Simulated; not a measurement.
# Optical spectrum of TiPbS3 (model structure), level by level

Aim: to see which settings the spectrum of TiPbS3 (model structure) depends on, and what each costs. The cell was made here by substitution or stacking, whether or not such a phase is known. It was built so: All Hf replaced by Ti and O replaced by S in the Pm-3m structure of HfPbO3.

Method: DFT, PBE, plane-wave PAW, default files, scalar-relativistic, independent-particle optical response without local fields.

**1. The starting structure**

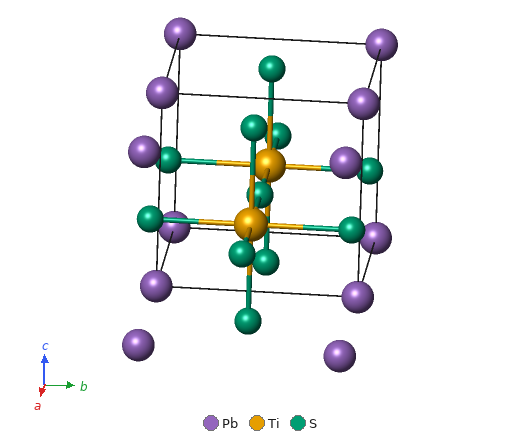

The starting structure, seen slightly off an axis (lead purple, titanium orange, sulfur teal). 2×1×1 cells are drawn. Some periodic images of atoms are drawn too.

**2. Relaxation**

The structure was built or cut out here, so it is relaxed before any spectrum is computed.

This step: DFT, PBE, plane-wave PAW, default files, scalar-relativistic, relaxation.

Contents of input.yaml:

```yaml
crystal:
  lattice:
    - [4.89049671, 0.0, 0.0]
    - [0.0, 4.89049671, 0.0]
    - [0.0, 0.0, 4.89049671]
  atoms:
    - { symbol: Pb, position: [0.0, 0.0, 0.0] }
    - { symbol: Ti, position: [0.5, 0.5, 0.5] }
    - { symbol: S, position: [0.5, 0.5, 0.0] }
    - { symbol: S, position: [0.5, 0.0, 0.5] }
    - { symbol: S, position: [0.0, 0.5, 0.5] }
kpoints:
  mp_grid: { grid: [5, 5, 5] }
scf:
  occupations: { method: fermi_dirac, width: 0.05 }
hamiltonian:
  xc: pbe
  pseudopotentials: { kind: paw }
output:
  forces: true
  stress: true
relax:
  f_tol: 0.02
  max_steps: 50
  cell: {}
```

The run is started by

```
$ dft run input.yaml --threads 4 --pin off --max-ram 8192MiB --backend cpu --events-out ev --progress --plain --runs-dir out
```

Numbers of over 12 decimals in the logs are rounded to 6 here.

Output:

```text
Engine: dft, aarch64-unknown-linux-gnu
Pseudopotentials: kind: paw
Pseudopotential: Pb, paw, valence charge 14, recommended cutoff 420 eV (normal), Pb.paw
Pseudopotential: Ti, paw, valence charge 12, recommended cutoff 420 eV (normal), Ti.paw
Pseudopotential: S, paw, valence charge 6, recommended cutoff 420 eV (normal), S.paw
Functional definition: PBE
  parameter kappa = 0.804
[...]
F+E_penalty+E_count = -17116.13159728 eV   max|allowed force component| = 1.683e-30 eV/Å   (the final SCF, on the basis selected at the relaxed cell)
  cell:  # Å, volume = 108.7210 Å³
    - [4.772777, 0, 0.0]
    - [0, 4.772777, 0.0]
    - [0.0, 0.0, 4.772777]
  atoms:
    - { symbol: Pb, position: [0, 0, 0] }
    - { symbol: Ti, position: [0.5, 0.5, 0.5] }
    - { symbol: S, position: [0.5, 0.5, 0] }
    - { symbol: S, position: [0.5, 0, 0.5] }
    - { symbol: S, position: [0, 0.5, 0.5] }
[key lines of the parts left out:]
SCF converged after 6 iterations
Free energy (F): -17116.131597 eV
Fermi energy:    8.271984 eV
P = ⅓ Tr σ = 0.0296 GPa (0.296 kbar)
```

Wall time 2.1 s (4 threads of Arm Neoverse V1, shared host); peak memory 0.44 GiB.

Step by step:

| step | energy less that of the first step (eV) | largest force component (eV/Å) | pressure (GPa) | volume (Å³) |
| --- | --- | --- | --- | --- |
| 1 | 0.0000 | 0.0000 | -4.81 | 116.97 |
| 2 | -0.1317 | 0.0000 | 0.03 | 108.72 |
| 3* | -0.1311 | 0.0000 | 0.03 | 108.72 |

Relaxation steps marked * repeat the geometry before them on a plane-wave basis chosen anew for their cell, so energy and pressure can jump there.

The run keeps the 48 symmetry operations that it works with, so distortions that break them were not tested.

| conventional cell, symmetrised | before | after | change |
| --- | --- | --- | --- |
| a (Å) | 4.890 | 4.773 | -2.4 % |
| b (Å) | 4.890 | 4.773 | -2.4 % |
| c (Å) | 4.890 | 4.773 | -2.4 % |
| volume (Å³/atom) | 23.39 | 21.74 | -7.0 % |

Final coordinates:

```cif
data_structure
_symmetry_space_group_name_H-M 'P 1'
_symmetry_Int_Tables_number 1
_cell_length_a 4.7728
_cell_length_b 4.7728
_cell_length_c 4.7728
_cell_angle_alpha 90.000
_cell_angle_beta 90.000
_cell_angle_gamma 90.000
_cell_volume 108.72
loop_
_atom_site_label
_atom_site_type_symbol
_atom_site_fract_x
_atom_site_fract_y
_atom_site_fract_z
_atom_site_occupancy
Pb1 Pb 0.00000 0.00000 0.00000 1
Ti2 Ti 0.50000 0.50000 0.50000 1
S3 S 0.50000 0.50000 0.00000 1
S4 S 0.50000 0.00000 0.50000 1
S5 S 0.00000 0.50000 0.50000 1
```

The relaxation ends with a pressure of 0.03 GPa.

**3. Spectrum**

With the density converged, the vertical transitions are summed over the zone.

This step: DFT, PBE, plane-wave PAW, default files, scalar-relativistic, independent-particle optical response without local fields.

Contents of input.yaml:

```yaml
crystal:
  lattice:
    - [4.7727773895, 0.0, 0.0]
    - [0.0, 4.7727773895, 0.0]
    - [0.0, 0.0, 4.7727773895]
  atoms:
    - { symbol: Pb, position: [0.0, 0.0, 0.0] }
    - { symbol: Ti, position: [0.5, 0.5, 0.5] }
    - { symbol: S, position: [0.5, 0.5, 0.0] }
    - { symbol: S, position: [0.5, 0.0, 0.5] }
    - { symbol: S, position: [0.0, 0.5, 0.5] }
kpoints:
  mp_grid: { grid: [6, 6, 6] }
scf:
  occupations: { method: fermi_dirac, width: 0.05 }
hamiltonian:
  xc: pbe
  pseudopotentials: { kind: paw }
output:
  optics:
    e_range: [0, 22]
    de: 0.05
    sigma: 0.2
    drude_damping: 0.1
    nscf_kmesh: { grid: [10, 10, 10] }
    bands: { spectra_wanted_up_to: 22 }
```

Output:

```text
[...]
Crystal: 5 atoms, lattice volume = 108.721 Å³
Basis set: ecut = 420 eV, 2103 PW (Γ)
Bands: 27, of which v1, the nominal top of the filled ones, is band 22 counted from 1 (21 counted from 0)
[...]
k-points: 20 of 216
[...]
SCF 1 converged in 9 iterations: F = -17116.154912 eV  dr2 = 3.05e-12
[...]
SCF converged after 9 iterations
Free energy (F): -17116.154912 eV
[...]
Fermi energy:    8.341184 eV
[...]
(head of the table of spectra)
# intraband_term = drude
# n_periodic_directions = 3
# eps1_interband_at_0(xx yy zz xy xz yz) = 26.436504 26.436504 26.436504 0.000000 -0.000000 0.000000
# eps1_interband_at_0_completed(xx yy zz) = 26.467883 26.467883 26.467883
# k_sum = mesh_cells
# eps2_relative_error = 0.0007
# drude_weight_relative_error = 0.0103
# eps1_interband_at_0_relative_error = 0.0155
# f_sum_interband_n_eff(xx yy zz) = 36.305644 36.305644 36.305644
# f_sum_interband_n_eff_momentum_only(xx yy zz) = 33.166964 33.166964 33.166964
# fermi_ev = 8.388357
# fermi_mp_grid = 10 10 10
# fermi_mp_shift = 0 0 0
# occupation_method = fermi_dirac
# smearing_width_ev = 5e-2
# drude_damping_ev = 1e-1
# drude_plasma_energy_squared_ev2(xx yy zz xy xz yz) = 3.795869 3.795869 3.795869 0.000000 0.000000 0.000000
# drude_plasma_energy_ev(xx yy zz) = 1.948299 1.948299 1.948299
# f_sum_intraband_n_eff(xx yy zz) = 0.299302 0.299302 0.299302
# f_sum_n_eff(xx yy zz) = 36.604946 36.604946 36.604946 of n_electrons = 44.000000
```

Elapsed: 60 s, on 4 threads; peak memory 1.9 GiB; 3.9 min of CPU time.

Read-outs, printed or worked out from the files:

- main peak of the optical conductivity above 1 eV, first axis: 1.673 eV
- Drude plasma energy, first axis: 1.948 eV
- bands summed: 89
- spectra valid up to: 30.51 eV
- program's estimate of the k-sum error in Im epsilon: 0.07 %
- electrons in the f-sum: 36.60

The Im ε, any direction has structure finer than the step of the table below, so its rows give means over 1 eV, whole bins alone (the curve runs from 0.3 to 22 eV). Peaks (eV: height): 1.6: 32.7.

Im ε, any direction against photon energy; means over each step:

| photon energy (eV) | Im ε, any direction |
| --- | --- |
| 1 | 11.7 |
| 2 | 22.0 |
| 3 | 10.7 |
| 4 | 9.98 |
| 5 | 8.15 |
| 6 | 3.84 |
| 7 | 2.61 |
| 8 | 3.89 |
| 9 | 3.03 |
| 10 | 2.96 |
| 11 | 3.08 |
| 12 | 2.36 |
| 13 | 2.06 |
| 14 | 1.34 |
| 15 | 0.903 |
| 16 | 0.682 |
| 17 | 0.367 |
| 18 | 0.282 |
| 19 | 0.532 |
| 20 | 0.499 |
| 21 | 0.498 |

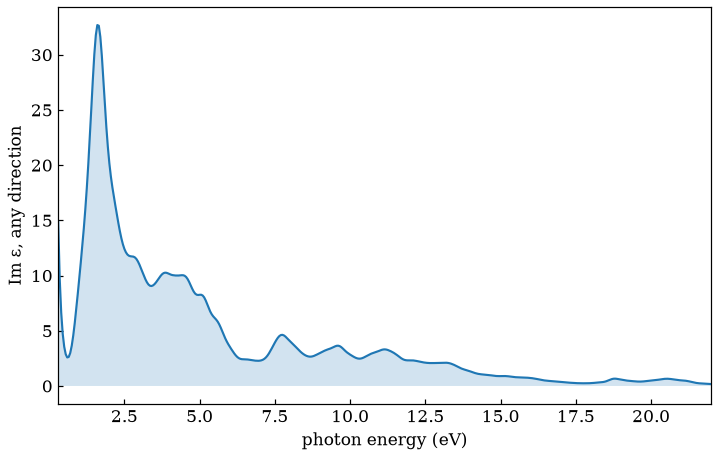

Im ε, any direction against photon energy.

**4. Sum at the mesh points, 9×9×9**

Without k·p interpolation the sum runs over the mesh points alone, as most programs do it; it is cheaper and noisier.

Changes to input.yaml since step 3:

```diff
@@ -24,3 +24,4 @@
     drude_damping: 0.1
-    nscf_kmesh: { grid: [10, 10, 10] }
+    nscf_kmesh: { grid: [9, 9, 9] }
+    kdotp_interpolation: "off"
     bands: { spectra_wanted_up_to: 22 }
```

Output:

```text
[...]
Crystal: 5 atoms, lattice volume = 108.721 Å³
Basis set: ecut = 420 eV, 2103 PW (Γ)
Bands: 27, of which v1, the nominal top of the filled ones, is band 22 counted from 1 (21 counted from 0)
[...]
k-points: 20 of 216
[...]
SCF 1 converged in 9 iterations: F = -17116.154912 eV  dr2 = 3.05e-12
[...]
SCF converged after 9 iterations
Free energy (F): -17116.154912 eV
[...]
Fermi energy:    8.341184 eV
[...]
(head of the table of spectra)
# intraband_term = drude
# n_periodic_directions = 3
[...]
# eps1_interband_at_0_completed(xx yy zz) = 30.171769 30.171769 30.171769
# k_sum = mesh_points (output.optics.kdotp_interpolation: off)
# f_sum_interband_n_eff(xx yy zz) = 35.115174 35.115174 35.115174
# f_sum_interband_n_eff_momentum_only(xx yy zz) = 32.695947 32.695947 32.695947
# fermi_ev = 8.395410
# fermi_mp_grid = 9 9 9
# fermi_mp_shift = 0 0 0
# occupation_method = fermi_dirac
# smearing_width_ev = 5e-2
# intraband_participation_number = 139.377024 of 729 mesh points
# intraband_mesh_spread = 0.994120
# drude_damping_ev = 1e-1
[...]
# drude_plasma_energy_ev(xx yy zz) = 1.313053 1.313053 1.313053
# intraband_mesh_error_estimate(xx yy zz lowest highest) = -0.610415 -0.610415 -0.610415 -0.610415 -0.610415
# f_sum_intraband_n_eff(xx yy zz) = 0.135945 0.135945 0.135945
# f_sum_n_eff(xx yy zz) = 35.251514 35.251514 35.251514 of n_electrons = 44.000000
```

Elapsed: 11 s, on 4 threads; peak memory 0.62 GiB.

Numbers from this step:

* Drude plasma energy, first axis: 1.313 eV
* bands summed: 82
* spectra valid up to: 28.85 eV
* electrons in the f-sum: 35.25

Bands touch or overlap by little at this level, so the carriers are few and their weight hangs on smearing, mesh and functional. The sum runs over mesh points 0.15 Å⁻¹ apart with no interpolation, so peaks are partly noise of the mesh, and the Drude plasma energy, a sum over the Fermi surface, isn't converged.

The Im ε has structure finer than the step of the table below, so its rows give means over 2 eV, whole bins alone (the curve runs from 0.3 to 22 eV). Peaks (eV: height): base run 1.6: 32.7; sum at the mesh points, 9×9×9 1.5: 34.0.

The runs together. Im ε against photon energy; means over each step:

| photon energy (eV) | base run | sum at the mesh points, 9×9×9 |
| --- | --- | --- |
| 2 | 18.6 | 18.5 |
| 4 | 9.64 | 9.57 |
| 6 | 4.34 | 4.41 |
| 8 | 3.35 | 3.34 |
| 10 | 3.04 | 3.04 |
| 12 | 2.50 | 2.52 |
| 14 | 1.41 | 1.41 |
| 16 | 0.663 | 0.660 |
| 18 | 0.365 | 0.366 |
| 20 | 0.515 | 0.513 |

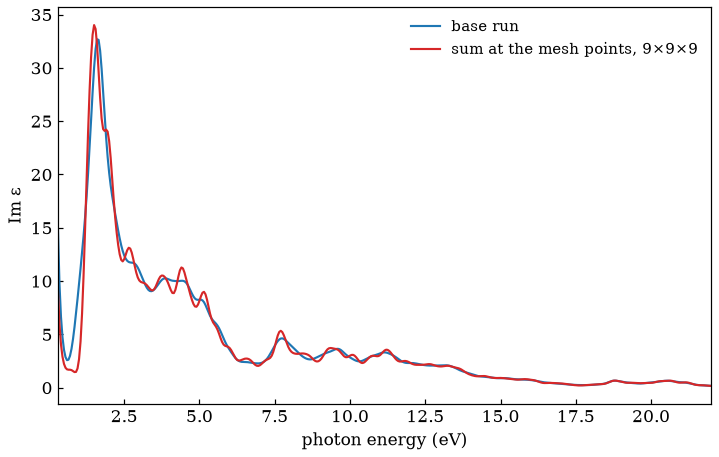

Im ε against photon energy.

The Drude plasma energy along the first axis goes from 1.95 to 1.31 eV, in 18 % of the base run's time.

**5. Norm-conserving files**

Against step 3, at the same geometry, the potentials and the cutoff change.

Another family of potentials for the same physics.

This step: DFT, PBE, plane waves, norm-conserving files, scalar-relativistic, independent-particle optical response without local fields.

Changes to input.yaml since step 4:

```diff
@@ -17,3 +17,3 @@
   xc: pbe
-  pseudopotentials: { kind: paw }
+  pseudopotentials: { kind: nc }
 output:
@@ -24,4 +24,3 @@
     drude_damping: 0.1
-    nscf_kmesh: { grid: [9, 9, 9] }
-    kdotp_interpolation: "off"
+    nscf_kmesh: { grid: [10, 10, 10] }
     bands: { spectra_wanted_up_to: 22 }
```

The cutoff isn't typed and follows the default for these files.

Output:

```text
[...]
Crystal: 5 atoms, lattice volume = 108.721 Å³
Basis set: ecut = 1155 eV, 9771 PW (Γ)
Bands: 27, of which v1, the nominal top of the filled ones, is band 22 counted from 1 (21 counted from 0)
[...]
k-points: 20 of 216
[...]
SCF 1 converged in 12 iterations: F = -4775.184362 eV  dr2 = 9.26e-8
[...]
SCF converged after 12 iterations
Free energy (F): -4775.184362 eV
[...]
Fermi energy:    8.470691 eV
[...]
(head of the table of spectra)
# intraband_term = drude
# n_periodic_directions = 3
[...]
# eps1_interband_at_0_completed(xx yy zz) = 26.353286 26.353286 26.353286
# k_sum = mesh_cells
# eps2_relative_error = 0.0008
# drude_weight_relative_error = 0.0131
# eps1_interband_at_0_relative_error = 0.0151
# f_sum_interband_n_eff(xx yy zz) = 36.808549 36.808549 36.808549
# f_sum_interband_n_eff_momentum_only(xx yy zz) = 45.659865 45.659865 45.659865
# fermi_ev = 8.517715
# fermi_mp_grid = 10 10 10
# fermi_mp_shift = 0 0 0
# occupation_method = fermi_dirac
# smearing_width_ev = 5e-2
# drude_damping_ev = 1e-1
[...]
# drude_plasma_energy_ev(xx yy zz) = 1.935210 1.935210 1.935210
# f_sum_intraband_n_eff(xx yy zz) = 0.295294 0.295294 0.295294
# f_sum_n_eff(xx yy zz) = 37.103843 37.103843 37.103843 of n_electrons = 44.000000
```

Elapsed: 2.4 min, on 4 threads; peak memory 2.9 GiB; 9.4 min of CPU time.

Read-outs, printed or worked out from the files:

* main peak of the optical conductivity above 1 eV, first axis: 1.676 eV
* Drude plasma energy, first axis: 1.935 eV
* bands summed: 89
* spectra valid up to: 30.53 eV
* program's estimate of the k-sum error in Im epsilon: 0.08 %
* electrons in the f-sum: 37.10

The Im ε has structure finer than the step of the table below, so its rows give means over 2 eV, whole bins alone (the curve runs from 0.3 to 22 eV). Peaks (eV: height): base run 1.6: 32.7; norm-conserving files 1.6: 32.6.

The runs together. Im ε against photon energy; means over each step:

| photon energy (eV) | base run | norm-conserving files |
| --- | --- | --- |
| 2 | 18.6 | 18.5 |
| 4 | 9.64 | 9.63 |
| 6 | 4.34 | 4.37 |
| 8 | 3.35 | 3.35 |
| 10 | 3.04 | 3.06 |
| 12 | 2.50 | 2.53 |
| 14 | 1.41 | 1.44 |
| 16 | 0.663 | 0.678 |
| 18 | 0.365 | 0.374 |
| 20 | 0.515 | 0.532 |

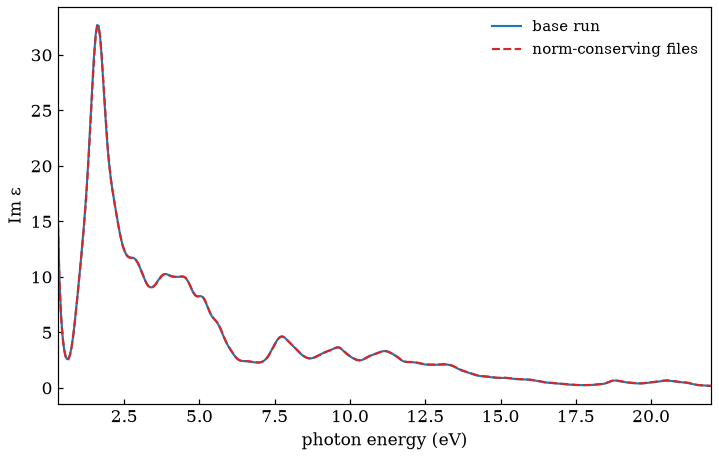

Im ε against photon energy.

The conductivity's main peak above 1 eV goes from 1.67 to 1.68 eV and the Drude plasma energy along the first axis goes from 1.95 to 1.94 eV, at 2.4 times the base run's time.

**6. All-electron LAPW**

An all-electron basis checks the pseudopotential approximation; it sums at mesh points, without interpolation.

This step: DFT, PBE, all-electron LAPW, scalar-relativistic, independent-particle optical response without local fields.

Changes to input.yaml since step 5:

```diff
@@ -17,3 +17,3 @@
   xc: pbe
-  pseudopotentials: { kind: nc }
+  pseudopotentials: { kind: all_electron, lapw: {} }
 output:
```

Output:

```text
[...]
Crystal: 5 atoms, lattice volume = 108.721 Å³
Basis set: ecut = 302.934157 eV, 1309 PW (Γ), exchange–correlation at level 2
Bands: 64, of which v1, the nominal top of the filled ones, is band 53 counted from 1 (52 counted from 0)
[...]
k-points: 20 of 216
[...]
SCF 1 converged in 12 iterations: F = -623891.840215 eV  dr2 = 2.03e-12
[...]
SCF converged after 12 iterations
Free energy (F): -623891.840215 eV
[...]
Fermi energy:    10.181674 eV
[...]
(head of the table of spectra)
# intraband_term = drude
# n_periodic_directions = 3
[...]
# f_sum_interband_n_eff(xx yy zz) = 44.704534 44.704534 44.704534
# fermi_ev = 10.234777
# fermi_mp_grid = 10 10 10
# fermi_mp_shift = 0 0 0
# occupation_method = fermi_dirac
# smearing_width_ev = 5e-2
# intraband_participation_number = 195.869178 of 1000 mesh points
# intraband_mesh_spread = 1.017191
# drude_damping_ev = 1e-1
[...]
# drude_plasma_energy_ev(xx yy zz) = 1.428173 1.428173 1.428173
[...]
# f_sum_intraband_n_eff(xx yy zz) = 0.160828 0.160828 0.160828
# f_sum_n_eff(xx yy zz) = 44.865404 44.865404 44.865404 of n_electrons = 106.000000
# n_bands = 137
# n_bands_set_by = photon_energy
# valid_up_to_ev = 37.756677
```

Run time: 1.9 min. Hardware: 4 threads; peak memory 1.3 GiB.

Numbers from this step:

```
Drude plasma energy, first axis : 1.428 eV
bands summed                    : 137
spectra valid up to             : 37.76 eV
electrons in the f-sum          : 44.87
```

Bands touch or overlap by little at this level, so the carriers are few and their weight hangs on smearing, mesh and functional. The sum runs over mesh points 0.13 Å⁻¹ apart with no interpolation, so peaks are partly noise of the mesh, and the Drude plasma energy, a sum over the Fermi surface, isn't converged.

The Im ε has structure finer than the step of the table below, so its rows give means over 2 eV, whole bins alone (the curve runs from 0.3 to 22 eV). Peaks (eV: height): base run 1.6: 32.7; all-electron LAPW 1.4: 29.4.

The runs together. Table of Im ε by photon energy; means over each step:

| photon energy (eV) | base run | all-electron LAPW |
| --- | --- | --- |
| 2 | 18.6 | 18.7 |
| 4 | 9.64 | 9.70 |
| 6 | 4.34 | 4.34 |
| 8 | 3.35 | 3.34 |
| 10 | 3.04 | 3.08 |
| 12 | 2.50 | 2.50 |
| 14 | 1.41 | 1.42 |
| 16 | 0.663 | 0.660 |
| 18 | 0.365 | 0.366 |
| 20 | 0.515 | 0.515 |

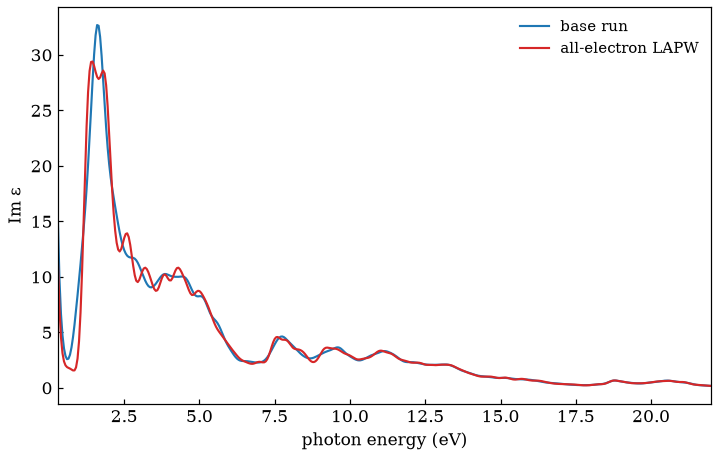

Im ε against photon energy.

The Drude plasma energy along the first axis goes from 1.95 to 1.43 eV, at 1.9 times the base run's time. Part of this change is the error of a sum at mesh points without interpolation, not the method.

**7. Runs side by side**

Times are for 4 threads of Arm Neoverse V1, shared host. Results by setting:

| no. | run | Drude plasma energy, first axis (eV) | time | memory (GiB) |
| --- | --- | --- | --- | --- |
| 1 | spectrum | 1.948 | 60 s | 1.9 |
| 2 | sum at the mesh points, 9×9×9 (k not converged) | 1.313 | 11 s | 0.62 |
| 3 | norm-conserving files | 1.935 | 2.4 min | 2.9 |
| 4 | all-electron LAPW (k not converged) | 1.428 | 1.9 min | 1.3 |

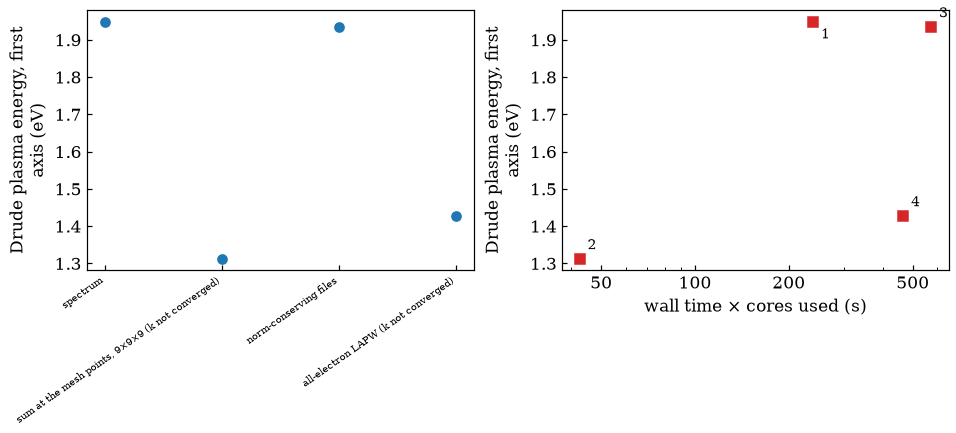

The series as plots; the last panel sets the first result against cost, with the runs numbered as in the table.

**8. Results**

| Quantity | Value |
| --- | --- |
| main peak of the optical conductivity above 1 eV, first axis | 1.67 eV |
| Drude plasma energy, first axis | 1.95 eV |

**Reading.** The Drude plasma energy along the first axis moves most in “sum at the mesh points, 9×9×9” (-33 %) and “all-electron LAPW” (-27 %, partly through the sum over k). It changes by under 1 % in “norm-conserving files”. Along x the bare Drude plasma energy is 1.9 eV; Re ε first rises through zero at 0.41 eV, far lower, because interband transitions screen the carriers. Im ε is 6.4 there, so the loss peak at that energy is weak. Across the runs of step 7 the Drude plasma energy, first axis runs from 1.31 eV (sum at the mesh points, 9×9×9 (k not converged)) to 1.95 eV (spectrum), while the wall time spans a factor of 13. In the base run ε includes the program's bounded estimate of what the bands above those summed add. The carriers' damping of 0.1 eV is typed, not computed; at 0.8 eV the carriers give 16 % of Im ε along the first axis; the rest comes from the sum over bands, which at low energy also holds close bands and the noise of the mesh. The run has no spin polarisation; magnetic order or correlation, untested here, could change the spectrum. Spin-orbit coupling is left out although heavy atoms are present. The Fermi-Dirac width of 0.05 eV acts as an electron temperature of 580 K in the carriers' term.

[Logs are printed without paths, hosts, clocks, repeated set-up lines and the standing remarks that a program may print on its own settings, such as how far it seeks lower states.]

[Hosts, paths, dates, database ids (printed as entryN), source tags and the programs' standing remarks are cut or masked in the printed files.]
